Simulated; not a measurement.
# Band structure of GaAs

GaAs, cubic, space group F4̄3m (No. 216), a = 5.654 Å. The plot shows bands calculated with the PBE functional (a plane-wave cutoff of 420 eV and 8 × 8 × 8 k-points). Dots are the computed points. Zero is the top of the valence band.

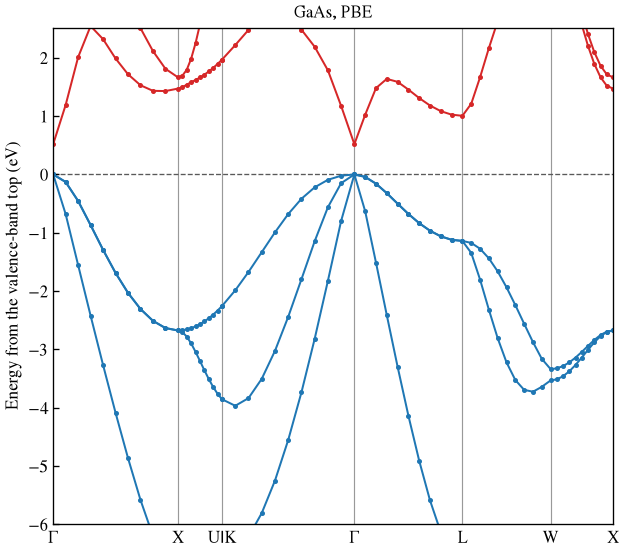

Both band edges lie at Γ on this path. The smallest gap on the path, 0.52 eV, is a vertical one to within 0.01 eV. Gaps from PBE tend to fall short of measured ones, often by a third or more. Spin–orbit coupling isn't included.

```
point  highest filled (eV)  lowest empty (eV)  difference (eV)
    Γ                 0.00               0.52             0.52
    X                −2.67               1.47             4.15
    U                −2.26               1.97             4.22
    K                −2.26               1.97             4.22
    L                −1.14               1.00             2.14
    W                −3.34               4.62             7.96
```

Some of these levels lie outside the frame of the plot.

Run time: 7.7 s on 1 × NVIDIA H100 80GB HBM3 (shared by up to 6 runs) with 3 threads of AMD EPYC 7R13 (Zen 3), shared host (SCF and bands, PBE, GaAs, 2 atoms, k-mesh 8×8×8, cutoff 420 eV).
